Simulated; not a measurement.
**Ca_B-H in BP (F-43m), charge 0**

One charge state (0) of a complex in BP (F-43m), run in a cell of 64 host atoms with 1 Ca put on a site of the host and 1 H added.

Calculated with an electronic-structure code; plane-wave PAW DFT, r2SCAN; relaxation and single points of a defect supercell.

## (1) Set-up

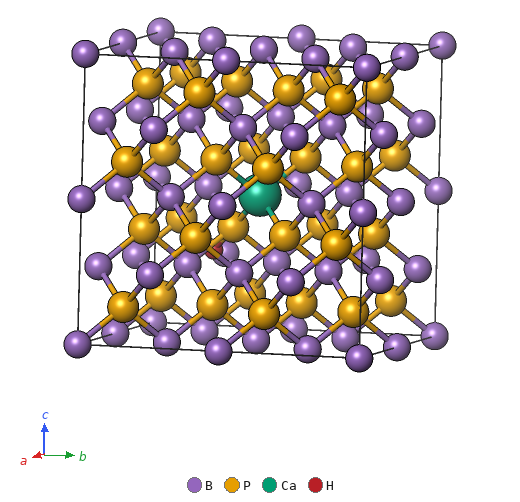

Start, viewed slightly off an axis; boron purple, phosphorus orange, calcium teal, hydrogen red. Bonds to atoms that aren't drawn are left out. Some periodic images of atoms are drawn too.

The cell holds 65 atoms: 31 B, 32 P, 1 Ca and 1 H. Its edges and angles: a = 9.073 Å, b = 9.073 Å, c = 9.073 Å, α = 90.0°, β = 90.0°, γ = 90.0°. It derives from BP (space group F-43m). Nearest the centre at fractional (0.500, 0.500, 0.500): Ca57 at 0.00 Å, P8 at 1.96 Å, P46 at 1.96 Å, P31 at 1.96 Å, P53 at 1.96 Å, B58 at 3.21 Å, B60 at 3.21 Å, B59 at 3.21 Å.

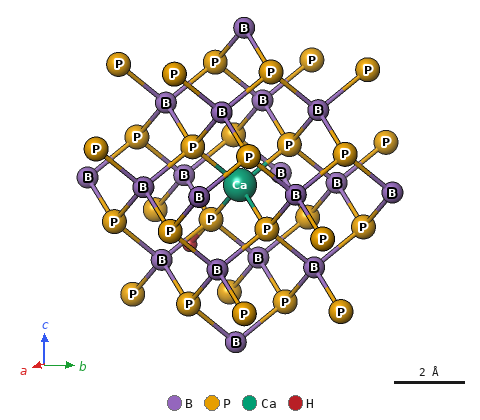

The atoms within 5 Å of the centre.

Structure file:

```xyz
65
Lattice="9.0728 0.0000 0.0000 0.0000 0.0000 -9.0728 0.0000 9.0728 0.0000" Properties=species:S:1:pos:R:3 pbc="T T T"
B     0.0000    0.0000    0.0000
B     0.0000    2.2682   -2.2682
B     2.2682    2.2682    0.0000
B     2.2682    0.0000   -2.2682
P     1.1341    3.4023   -1.1341
P     1.1341    1.1341   -3.4023
P     3.4023    1.1341   -1.1341
P     3.4023    3.4023   -3.4023
B     0.0000    4.5364    0.0000
B     0.0000    6.8046   -2.2682
B     2.2682    6.8046    0.0000
B     2.2682    4.5364   -2.2682
P     1.1341    7.9387   -1.1341
P     1.1341    5.6705   -3.4023
P     3.4023    5.6705   -1.1341
P     3.4023    7.9387   -3.4023
B     0.0000    0.0000   -4.5364
B     0.0000    2.2682   -6.8046
B     2.2682    2.2682   -4.5364
B     2.2682    0.0000   -6.8046
P     1.1341    3.4023   -5.6705
P     1.1341    1.1341   -7.9387
P     3.4023    1.1341   -5.6705
P     3.4023    3.4023   -7.9387
B     0.0000    4.5364   -4.5364
B     0.0000    6.8046   -6.8046
B     2.2682    6.8046   -4.5364
B     2.2682    4.5364   -6.8046
P     1.1341    7.9387   -5.6705
P     1.1341    5.6705   -7.9387
P     3.4023    5.6705   -5.6705
P     3.4023    7.9387   -7.9387
B     4.5364    0.0000    0.0000
B     4.5364    2.2682   -2.2682
B     6.8046    2.2682    0.0000
B     6.8046    0.0000   -2.2682
P     5.6705    3.4023   -1.1341
P     5.6705    1.1341   -3.4023
P     7.9387    1.1341   -1.1341
P     7.9387    3.4023   -3.4023
B     4.5364    4.5364    0.0000
B     4.5364    6.8046   -2.2682
B     6.8046    6.8046    0.0000
B     6.8046    4.5364   -2.2682
P     5.6705    7.9387   -1.1341
P     5.6705    5.6705   -3.4023
P     7.9387    5.6705   -1.1341
P     7.9387    7.9387   -3.4023
B     4.5364    0.0000   -4.5364
B     4.5364    2.2682   -6.8046
B     6.8046    2.2682   -4.5364
B     6.8046    0.0000   -6.8046
P     5.6705    3.4023   -5.6705
P     5.6705    1.1341   -7.9387
P     7.9387    1.1341   -5.6705
P     7.9387    3.4023   -7.9387
Ca    4.5364    4.5364   -4.5364
B     4.5364    6.8046   -6.8046
B     6.8046    6.8046   -4.5364
B     6.8046    4.5364   -6.8046
P     5.6705    7.9387   -5.6705
P     5.6705    5.6705   -7.9387
P     7.9387    5.6705   -5.6705
P     7.9387    7.9387   -7.9387
H     2.5737    2.5737   -2.5737
```

The host's dielectric constants go in as inputs: 9.30 for the electrons alone, 9.45 with the ions, computed on the host (DFPT, PBEsol, on the LDA cell), and a cell off the functional's own equilibrium shifts the ionic part.

The cell's shortest repeat is 9.1 Å.

## (2) Relaxing the atoms, r2SCAN

Random displacements of about 0.05 Å break the site symmetry at the start, so that the relaxation can reach a distorted minimum if there is one. Forces are taken at the zone centre alone.

File q0.relax_smeared/input.yaml:

```yaml
crystal:
  lattice:
    - [4.53640391, 0.0, 0.0]
    - [0.0, 0.0, -4.53640391]
    - [0.0, 4.53640391, 0.0]
  atoms:
    - { symbol: B, position: [0.0, 0.0, 0.0] }
    - { symbol: B, position: [0.0, 0.5, 0.5] }
    - { symbol: B, position: [0.5, 0.0, 0.5] }
    - { symbol: B, position: [0.5, 0.5, 0.0] }
    - { symbol: P, position: [0.25, 0.25, 0.75] }
    - { symbol: P, position: [0.25, 0.75, 0.25] }
    - { symbol: P, position: [0.75, 0.25, 0.25] }
    - { symbol: P, position: [0.75, 0.75, 0.75] }
  supercell: [2, 2, 2]
  defects:
    - { substitution: { at: 56, symbol: Ca } }
    - { interstitial: { symbol: H, position: [0.283675, 0.283675, 0.283675] } }
basis:
  ecutwfc: 500
  xc_grid: 2
hamiltonian:
  xc: r2scan
kpoints:
  mp_grid: { grid: [1, 1, 1] }
scf:
  occupations: { method: fermi_dirac, width: 0.01 }
  max_iter: 60
output:
  forces: true
  charged_corrections:
    epsilon: 9.3
    static_epsilon: 9.45
    defect_position: [0.5, 0.5, 0.5]
relax:
  f_tol: 0.01
  max_steps: 80
  random_displacement: { amplitude: 0.05, seed: 9240 }
checkpoint:
  write: "../q0.relax_smeared.run"
  compress: false
  write_wavefunctions: true
  write_every: 100000
```

Run with:

```console
$ dft run input.yaml --threads 4 --pin off --max-ram 7536MiB --backend cpu --events-out ev --progress --plain --runs-dir out
```

Numbers of over 12 decimals in the logs are rounded to 6 here.

Log:

```text
[... repeated set-up lines and file paths are left out, and long positions are rounded to six places ...]
Engine: dft, aarch64-unknown-linux-gnu
Pseudopotentials: kind: paw
Pseudopotential: B, paw, valence charge 3, recommended cutoff 500 eV (meta_gga), B.paw
Pseudopotential: P, paw, valence charge 5, recommended cutoff 500 eV (meta_gga), P.paw
Pseudopotential: Ca, paw, valence charge 10, recommended cutoff 500 eV (meta_gga), Ca.paw
Pseudopotential: H, paw, valence charge 1, recommended cutoff 500 eV (meta_gga), H.paw
Functional definition: r2SCAN
  parameter k0 = 0.174
  parameter k1 = 0.065
  parameter a1 = 4.9479
  exchange = r2scan_x(k0 = k0, k1 = k1, a1 = a1)
  correlation = r2scan_c
Crystal: 65 atoms, lattice volume = 746.836 Å³
Basis set: ecut = 500 eV, 18949 PW (Γ), exchange–correlation on 144×144×144 points (8 copies of the dense FFT grid, shifted against one another)
Bands: 197, of which v1, the nominal top of the filled ones, is band 132 counted from 1 (131 counted from 0)
Symmetry: 1 space group operations
k-points: 1
Non-local potential: B, projectors of the file, l = 0: 2, l = 1: 2, l = 2: 1
Non-local potential: P, projectors of the file, l = 0: 2, l = 1: 2, l = 2: 2
Non-local potential: Ca, projectors of the file, l = 0: 3, l = 1: 2, l = 2: 2
Non-local potential: H, projectors of the file, l = 0: 2, l = 1: 1
PAW form: soft (Blöchl's): semilocal exchange-correlation on the pseudo side does not see the compensation charge
PAW frozen core: B, regenerated for the run's functional (the file was generated under x = pbe(κ = 0.804, μ = 0.219515), c = pbe(β = 0.066725))
PAW frozen core: P, regenerated for the run's functional (the file was generated under x = pbe(κ = 0.804, μ = 0.219515), c = pbe(β = 0.066725))
PAW frozen core: Ca, regenerated for the run's functional (the file was generated under x = pbe(κ = 0.804, μ = 0.219515), c = pbe(β = 0.066725))
PAW one-centre angular grid: B, 302 points (default); XC on 160 Gauss nodes
PAW one-centre angular grid: P, 302 points (default); XC on 160 Gauss nodes
PAW one-centre angular grid: Ca, 302 points (default); XC on 160 Gauss nodes
PAW one-centre angular grid: H, 302 points (default); XC on 160 Gauss nodes
Initial density: superposition of atomic densities (neutral atoms: chi_scale 0, normalization atom), corrected by the library's trained network
Initial wavefunctions: pseudopotential atomic-orbital guess
Functional: x = r2scan, c = r2scan; τ floored in thin density (d = 2e-4 eV/Å³)
SCF iter   1: F=—  HF=-30986.482162 eV  |F-HF|=—  |Δ(HF+E_count)|=         —  Δρ=9.21e-3  dr2=1.50e0  dr2_τ=4.54e0  ethr=1.77e-3  ⟨swp⟩=8.0  Hψ=1014  notcnv=0  defer=30
preconditioner: auto → Resta (q_TF=auto, 2.294 Å⁻¹)  ε∞=4.6  [insulator: Δε(μ)=0.941 eV  Ē_g=11.580 eV  σ=0.010 eV  W_gap=1.00  n_scr=146 (ndim 8)  ℏωp=22.0 eV  f_vac=0.000  D(μ)=0.00/eV (n_scr^D=0)  ε∞_Penn≈4.6]
SCF iter   2: F=—  HF=-30987.738774 eV  |F-HF|=—  |Δ(HF+E_count)|=    1.26e0  Δρ=5.19e-3  dr2=1.44e-1  dr2_τ=1.77e-2  ethr=5.68e-4  ⟨swp⟩=3.0  Hψ=375  notcnv=0  defer=57
SCF iter   3: F=—  HF=-30987.744031 eV  |F-HF|=—  |Δ(HF+E_count)|=   5.26e-3  Δρ=2.84e-3  dr2=3.97e-2  dr2_τ=1.79e-3  ethr=5.47e-5  ⟨swp⟩=3.0  Hψ=282  notcnv=0  defer=57
SCF iter   4: F=—  HF=-30987.749222 eV  |F-HF|=—  |Δ(HF+E_count)|=   5.19e-3  Δρ=3.15e-4  dr2=7.88e-4  dr2_τ=1.22e-4  ethr=1.50e-5  ⟨swp⟩=4.0  Hψ=287  notcnv=0  defer=57
SCF iter   5: F=—  HF=-30987.750062 eV  |F-HF|=—  |Δ(HF+E_count)|=   8.39e-4  Δρ=8.81e-5  dr2=5.57e-5  dr2_τ=3.59e-6  ethr=2.99e-7  ⟨swp⟩=2.0  Hψ=329  notcnv=0  defer=57
SCF iter   6: F=—  HF=-30987.750090 eV  |F-HF|=—  |Δ(HF+E_count)|=   2.81e-5  Δρ=1.86e-5  dr2=3.59e-6  dr2_τ=3.11e-7  ethr=2.11e-8  ⟨swp⟩=2.0  Hψ=271  notcnv=0  defer=57
SCF iter   7: F=-30987.750090 eV  HF=-30987.750090 eV  |F-HF|=1.08e-7  |Δ(HF+E_count)|=   5.12e-7  Δρ=4.51e-6  dr2=2.51e-7  dr2_τ=1.19e-8  ethr=9.47e-10  ⟨swp⟩=5.0  Hψ=543  notcnv=0
SCF 1 converged in 7 iterations: F = -30987.750090 eV  dr2 = 2.51e-7
  greatest PAW one-centre occupation: 0.995 electrons in one spin orbital (limit 2), on the Ca atom at site 56 (counted from 0), in its partial waves of l = 0
relax step   1: F+E_penalty+E_count = -30987.75009008 eV  Δ(F+E_penalty+E_count) = +0.000e0 eV  max|allowed force component| = 9.237e0 eV/Å  Δτ_max = 0.0000 Å  (7 SCF iters, dr2 threshold 2.50e-6 eV, accepted)
[... the SCF cycles and remarks between the steps are left out from here to the last step ...]
relax step   2: F+E_penalty+E_count = -30995.88923678 eV  Δ(F+E_penalty+E_count) = -8.139e0 eV  max|allowed force component| = 4.609e0 eV/Å  Δτ_max = 0.1986 Å  (6 SCF iters, dr2 threshold 1.00e-4 eV, accepted)
relax step   3: F+E_penalty+E_count = -31000.21361850 eV  Δ(F+E_penalty+E_count) = -4.324e0 eV  max|allowed force component| = 1.848e0 eV/Å  Δτ_max = 0.1947 Å  (6 SCF iters, dr2 threshold 1.00e-4 eV, accepted)
relax step   4: F+E_penalty+E_count = -31001.52183127 eV  Δ(F+E_penalty+E_count) = -1.308e0 eV  max|allowed force component| = 1.111e0 eV/Å  Δτ_max = 0.1979 Å  (5 SCF iters, dr2 threshold 1.00e-4 eV, accepted)
relax step   5: F+E_penalty+E_count = -31001.89139612 eV  Δ(F+E_penalty+E_count) = -3.696e-1 eV  max|allowed force component| = 1.956e0 eV/Å  Δτ_max = 0.2000 Å  (5 SCF iters, dr2 threshold 1.00e-4 eV, accepted)
relax step   6: F+E_penalty+E_count = -31002.16578464 eV  Δ(F+E_penalty+E_count) = -2.744e-1 eV  max|allowed force component| = 7.443e-1 eV/Å  Δτ_max = 0.2000 Å  (5 SCF iters, dr2 threshold 1.00e-4 eV, accepted)
relax step   7: F+E_penalty+E_count = -31002.30358080 eV  Δ(F+E_penalty+E_count) = -1.378e-1 eV  max|allowed force component| = 3.481e-1 eV/Å  Δτ_max = 0.2000 Å  (5 SCF iters, dr2 threshold 8.02e-5 eV, accepted)
relax step   8: F+E_penalty+E_count = -31002.34046553 eV  Δ(F+E_penalty+E_count) = -3.688e-2 eV  max|allowed force component| = 3.012e-1 eV/Å  Δτ_max = 0.1951 Å  (5 SCF iters, dr2 threshold 1.75e-5 eV, accepted)
relax step   9: F+E_penalty+E_count = -31002.35468782 eV  Δ(F+E_penalty+E_count) = -1.422e-2 eV  max|allowed force component| = 3.813e-1 eV/Å  Δτ_max = 0.0624 Å  (5 SCF iters, dr2 threshold 1.98e-5 eV, accepted)
relax step  10: F+E_penalty+E_count = -31002.37080232 eV  Δ(F+E_penalty+E_count) = -1.611e-2 eV  max|allowed force component| = 1.133e-1 eV/Å  Δτ_max = 0.0448 Å  (4 SCF iters, dr2 threshold 1.00e-4 eV, accepted)
relax step  11: F+E_penalty+E_count = -31002.37357771 eV  Δ(F+E_penalty+E_count) = -2.775e-3 eV  max|allowed force component| = 5.130e-2 eV/Å  Δτ_max = 0.0375 Å  (5 SCF iters, dr2 threshold 1.13e-6 eV, accepted)
relax step  12: F+E_penalty+E_count = -31002.37416381 eV  Δ(F+E_penalty+E_count) = -5.861e-4 eV  max|allowed force component| = 1.715e-2 eV/Å  Δτ_max = 0.0150 Å  (5 SCF iters, dr2 threshold 2.32e-7 eV, accepted)
SCF iter   1: F=—  HF=-31002.371454 eV  |F-HF|=—  |Δ(HF+E_count)|=         —  Δρ=3.28e-4  dr2=1.03e-3  dr2_τ=6.33e-3  ethr=3.50e-6  ⟨swp⟩=6.0  Hψ=565  notcnv=0  defer=56
SCF iter   2: F=—  HF=-31002.373662 eV  |F-HF|=—  |Δ(HF+E_count)|=   2.21e-3  Δρ=1.72e-4  dr2=2.23e-4  dr2_τ=1.27e-5  ethr=3.89e-7  ⟨swp⟩=2.0  Hψ=368  notcnv=0  defer=56
SCF iter   3: F=—  HF=-31002.373627 eV  |F-HF|=—  |Δ(HF+E_count)|=   3.48e-5  Δρ=3.89e-5  dr2=6.38e-6  dr2_τ=1.21e-6  ethr=8.46e-8  ⟨swp⟩=3.0  Hψ=274  notcnv=0  defer=56
SCF iter   4: F=—  HF=-31002.374267 eV  |F-HF|=—  |Δ(HF+E_count)|=   6.40e-4  Δρ=8.98e-6  dr2=7.90e-7  dr2_τ=8.27e-8  ethr=2.42e-9  ⟨swp⟩=3.0  Hψ=278  notcnv=0  defer=56
SCF iter   5: F=-31002.374267 eV  HF=-31002.374267 eV  |F-HF|=3.33e-9  |Δ(HF+E_count)|=   5.80e-8  Δρ=2.11e-6  dr2=3.06e-8  dr2_τ=2.17e-9  ethr=3.79e-11  ⟨swp⟩=6.0  Hψ=604  notcnv=0
SCF 13 converged in 5 iterations: F = -31002.374267 eV  dr2 = 3.06e-8
relax step  13: F+E_penalty+E_count = -31002.37426709 eV  Δ(F+E_penalty+E_count) = -1.033e-4 eV  max|allowed force component| = 3.474e-3 eV/Å  Δτ_max = 0.0111 Å  (5 SCF iters, accepted)
NSCF: frozen V_eff on 1 k-points
the band table was solved once a step of the walk had ended and its energy, with any forces and stress, was formed, with the checks that follow a solve (1012 applications of the Hamiltonian). They found nothing against the state; [...]
iter 1 solved again at ethr=1.16e-11 eV; its pass at ethr=3.10e-3 eV (dr2=3.06e-8 eV) is discarded
SCF iter   1: F=—  HF=-31002.374267 eV  |F-HF|=—  |Δ(HF+E_count)|=         —  Δρ=2.11e-6  dr2=3.06e-8  dr2_τ=2.17e-9  ethr=1.16e-11  ⟨swp⟩=1.0  Hψ=549  notcnv=0
SCF iter   2: F=-31002.374267 eV  HF=-31002.374267 eV  |F-HF|=5.14e-9  |Δ(HF+E_count)|=   7.06e-9  Δρ=1.27e-6  dr2=8.54e-9  dr2_τ=7.34e-10  ethr=1.16e-11  ⟨swp⟩=4.0  Hψ=467  notcnv=0
SCF 14 converged in 2 iterations: F = -31002.374267 eV  dr2 = 8.54e-9
NSCF: frozen V_eff on 1 k-points
the band table was solved once a step of the walk had ended and its energy, with any forces and stress, was formed, with the checks that follow a solve (724 applications of the Hamiltonian). They found nothing against the state; [...]
SCF converged after 2 iterations
Free energy (F): -31002.374267 eV
Harris-Foulkes:  -31002.374267 eV  (|F-HF|=5.14e-9)
Internal energy: -31002.374267 eV  (E = F + TS)
E sigma→0 (E₀):  -31002.374267 eV
Fermi energy:    10.368131 eV
--- Per-component energies (eV) ---
  E_band       = 563.443367
  E_kinetic    = 4195.637586
  E_local      = -2857.401199  (includes V_loc(G=0)·N_el)
  E_nonlocal   = 1470.353041
  E_hartree    = 818.145126
  E_xc         = -3046.256361
  E_vxc        = -3649.589181  (∫ρ·V_xc dr)
  E_paw        = -21773.467141  (= ΣΔE_a)
  E_vpaw       = -401.145149  (= ΣTr[D̂ρ^β])
  E_aug_tail   = -0.000523  (compensation charges beyond the density's cutoff)
  E_vtau       = 169.298231  (kinetic-family band-sum trace: ∫τ·v_τ [+ j·A + Jᵃ·Aᵃ] dr)
  E_ewald      = -9805.685478
  E_core_change = -3.699318  (= ΣΔE_core)
  E_smearing   = -0.000000  (= −TS)
  E_closure    = -0.000000  (closes the sum)
  Σ components = -31002.374267   (vs F -31002.374267, Δ=0.00e0)
--- Forces (eV/Å), atoms counted from 1 ---
  atom   1  B      0.00025801    -0.00052384     0.00057553
  atom   2  B     -0.00029556    -0.00035609    -0.00195540
  [... 5 atoms left out ...]
  atom   8  P      0.00114700    -0.00080493    -0.00010081
  [... 3 atoms left out ...]
  atom  12  B     -0.00049409     0.00024077    -0.00033891
  [... 6 atoms left out ...]
  atom  19  B      0.00013013     0.00101129    -0.00023682
  [... 7 atoms left out ...]
  atom  27  B     -0.00014675     0.00004947    -0.00028228
  [... 3 atoms left out ...]
  atom  31  P     -0.00273626     0.00133303    -0.00179061
  [... 10 atoms left out ...]
  atom  42  B      0.00058939     0.00070931     0.00058719
  [... 1 atom left out ...]
  atom  44  B      0.00037332    -0.00028637    -0.00001111
  [... 1 atom left out ...]
  atom  46  P      0.00085700     0.00139832    -0.00131084
  [... 6 atoms left out ...]
  atom  53  P      0.00347661    -0.00217553    -0.00305666
  [... 3 atoms left out ...]
  atom  57  Ca    -0.00028529    -0.00076301     0.00280478
  [... 8 atoms left out ...]
  max |Σ_I F_I| component: 1.51e-3 eV/Å
--- Band table (eV) ---
  k-point 0: bands = ["-31.7314", "-12.3652", "-12.0443", "-12.0391", [... 189 left out ...] "16.3256", "16.3817", "16.5451", "16.5808"]
--- Relaxed structure (13 steps of the walk, 13 accepted, 0 SCFs on fresh bases) ---
  F+E_penalty+E_count = -31002.37426709 eV   max|allowed force component| = 3.474e-3 eV/Å
  atoms:
    - { symbol: B, position: [0.000238, 0.002670, 0.000813] }
    - { symbol: B, position: [-0.002143, 0.252881, 0.250855] }
    [... 5 atoms left out ...]
    - { symbol: P, position: [0.322380, 0.333365, 0.322927] }
    [... 3 atoms left out ...]
    - { symbol: B, position: [0.244235, 0.247525, 0.504435] }
    [... 6 atoms left out ...]
    - { symbol: B, position: [0.243506, 0.511110, 0.244083] }
    [... 7 atoms left out ...]
    - { symbol: B, position: [0.246948, 0.505549, 0.754411] }
    [... 3 atoms left out ...]
    - { symbol: P, position: [0.365506, 0.636977, 0.634963] }
    [... 10 atoms left out ...]
    - { symbol: B, position: [0.499374, 0.247353, 0.757157] }
    [... 1 atom left out ...]
    - { symbol: B, position: [0.756545, 0.247382, 0.499897] }
    [... 1 atom left out ...]
    - { symbol: P, position: [0.680786, 0.329595, 0.681317] }
    [... 6 atoms left out ...]
    - { symbol: P, position: [0.634192, 0.636549, 0.366229] }
    [... 3 atoms left out ...]
    - { symbol: Ca, position: [0.502334, 0.425727, 0.503738] }
    [... 8 atoms left out ...]
```

Elapsed: 93 s, on 4 threads of Arm Neoverse V1, shared host; peak memory 1.1 GiB; 5.9 min of CPU time.

Relaxation path:

```csv
step,energy less that of the first step (eV),largest force component (eV/Å)
1,0.0000,9.2373
2,-8.1391,4.6092
3,-12.4635,1.8475
4,-13.7717,1.1106
5,-14.1413,1.9560
6,-14.4157,0.7443
7,-14.5535,0.3481
8,-14.5904,0.3012
9,-14.6046,0.3813
10,-14.6207,0.1133
11,-14.6235,0.0513
12,-14.6241,0.0172
13,-14.6242,0.0035
```

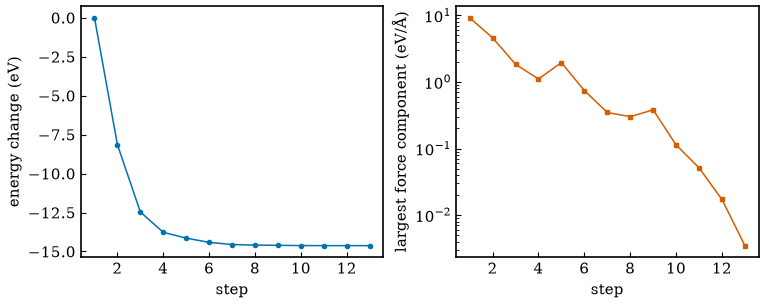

Energy and largest force along the relaxation.

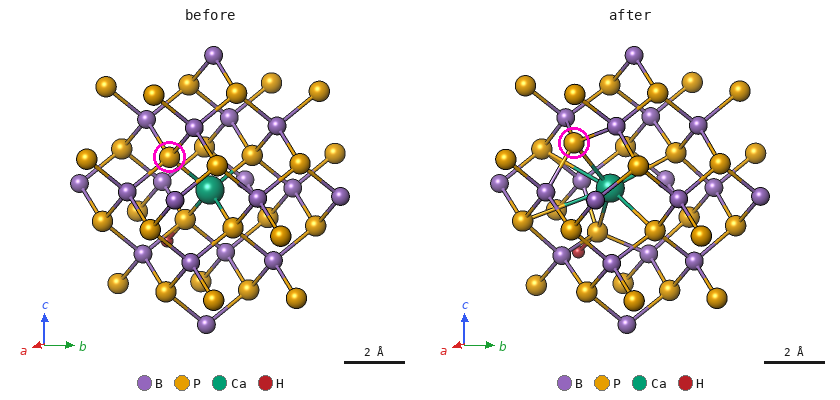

Before and after: the atoms that start within 5 Å of the centre. P46, which moves most, is ringed if it is among them.

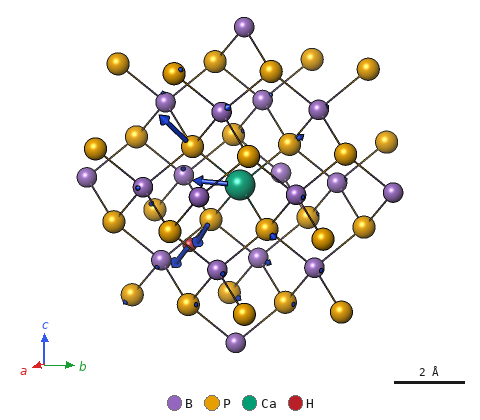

Displacements in the relaxation from the typed sites near the centre, exaggerated, the mean shift taken out; the longest in the cell stands for 0.83 Å.

The atoms that moved most (Å, from the sites as typed, ahead of the random displacement, the mean shift of all atoms taken out):

```csv
atom,dx,dy,dz,length
P46,0.510,0.510,0.408,0.829
P8,-0.473,-0.473,0.374,0.767
H65,-0.419,-0.418,0.392,0.710
Ca57,0.026,0.033,0.670,0.671
P31,-0.082,0.089,-0.112,0.165
P53,0.088,-0.081,-0.108,0.161
B59,0.066,0.066,-0.093,0.132
B19,-0.055,-0.055,-0.105,0.130
```

The largest force component ends at 0.0035 eV/Å, within the tolerance of 0.01 eV/Å. The energy fell by 14.62 eV, counted from the randomly displaced start.

The atoms nearest to the centre after the run:

```csv
atom,distance (Å)
Ca57,0.675
P53,2.119
P31,2.129
P8,2.732
P46,2.790
B50,3.246
B51,3.249
B60,3.251
B28,3.251
B27,3.256
B34,3.256
B58,3.257
B12,3.261
B44,3.267
B42,3.271
B19,3.289
```

Neighbours of the added atoms: H65: P8 1.38, P5 2.00, P7 2.00 Å.

[end of part 1 of 2]

[Logs are printed without paths, hosts, clocks, repeated set-up lines and the standing remarks that a program may print on its own settings, such as how far it seeks lower states.]

[Hosts, paths, dates, database ids (printed as entryN), source tags and the programs' standing remarks are cut or masked in the printed files.]

[A defect's name tells the site on which it was built; relaxed atoms can leave that site.]

[For some hosts the program warned that the k-mesh of the response run may be too coarse for force constants and the static dielectric constant; such warnings are not shown here.]
